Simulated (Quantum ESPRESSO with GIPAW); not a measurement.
# Al₂PH₃O₇: ³¹P shift tensor and powder pattern

Al₂PH₃O₇ in the monoclinic space group C2/m. Shieldings were computed by the GIPAW method with PBEsol in Quantum ESPRESSO, after the atoms had been relaxed with PBEsol-D3(BJ) in the given cell. Shifts (zero: 85 % H₃PO₄ in water) follow from the shieldings by a line fitted to 5 measured values of other solids, which scatter about it by 0.8 ppm. The plot shows what the P site would give in a powder that doesn't spin, from the shielding tensor alone; couplings to other nuclei are left out, and 0.99 ppm of broadening is added. The tensor is scaled by the slope of the line, as the shift is.

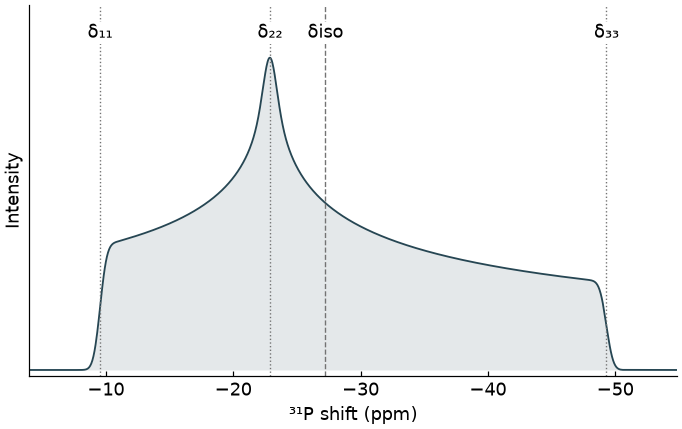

Each P atom has four O at 1.54 to 1.56 Å, none of them bridging. The pattern's two ends give δ₁₁ = −9.5 ppm and δ₃₃ = −49.3 ppm, its peak δ₂₂ = −22.9 ppm. The span is 39.8 ppm; the mean of the three, −27.2 ppm, is where the line stands under fast magic-angle spinning.

Wall times in the study that this comes from, which may hold more runs than are used here (PBEsol, Al2PH3O7, 26 atoms, k-mesh 2×2×3, cutoff 40 Ry), all on 4 MPI ranks of Arm Neoverse V1, shared host:

| program | run | wall time |
| --- | --- | --- |
| Quantum ESPRESSO's pw.x | SCF | 2.3 min |
| Quantum ESPRESSO's gipaw.x | NMR shieldings | 14 min |

Each time is that of one step. Some steps read the files of earlier runs, which need not all be listed here.

[This study's Quantum ESPRESSO runs used a patched development version (8.0dev).]
